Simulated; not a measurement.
# Vibrational spectrum of crystalline NaCl

NaCl, cubic, space group Fm3̄m (No. 225), a = 5.602 Å. The phonons were computed with PBEsol by linear response on a 4 × 4 × 4 mesh of wavevectors, at the computed lattice constants. The density of states is smoothed a little.

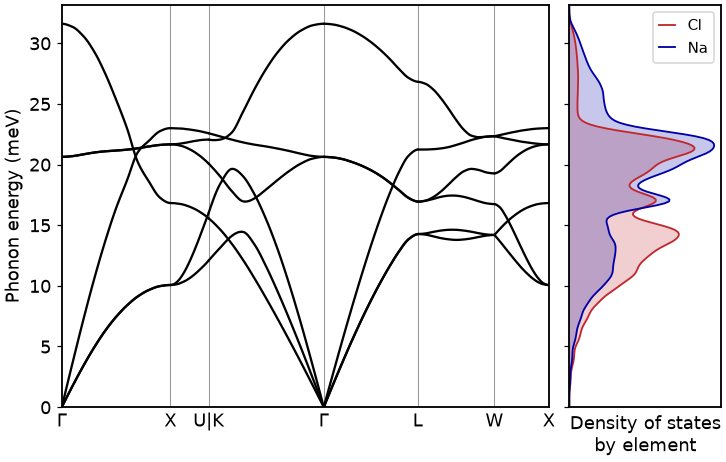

## Questions

1. What is the highest frequency on the path, in meV and in THz?
2. Which of the acoustic branches coincide along a line from Γ?
3. How many atoms does the primitive cell hold, judging by the number of branches?
4. What do the slopes of the acoustic branches at Γ tell?

## Answers

1. 31.6 meV, which is 7.64 THz.
2. Along Γ–X, for example, the two lowest branches coincide: they are the transverse acoustic pair, which reaches 10.1 meV at X.
3. Two: there are 6 branches, three for each atom.
4. The slopes of the acoustic branches next to Γ give speeds of sound towards X of 2.4 km/s for the two transverse waves and 5.0 km/s for the longitudinal one.

The LO–TO splitting is included. It puts the highest mode at Γ, approached from X, at 31.6 meV; without it all modes there would lie at 20.6 meV or below.

Cost of the run (DFPT phonons, PBEsol, NaCl, 2 atoms, k-mesh 8×8×8, cutoff 420 eV, q-mesh 4×4×4): 70 s of wall time on 4 threads of Arm Neoverse V1, shared host.
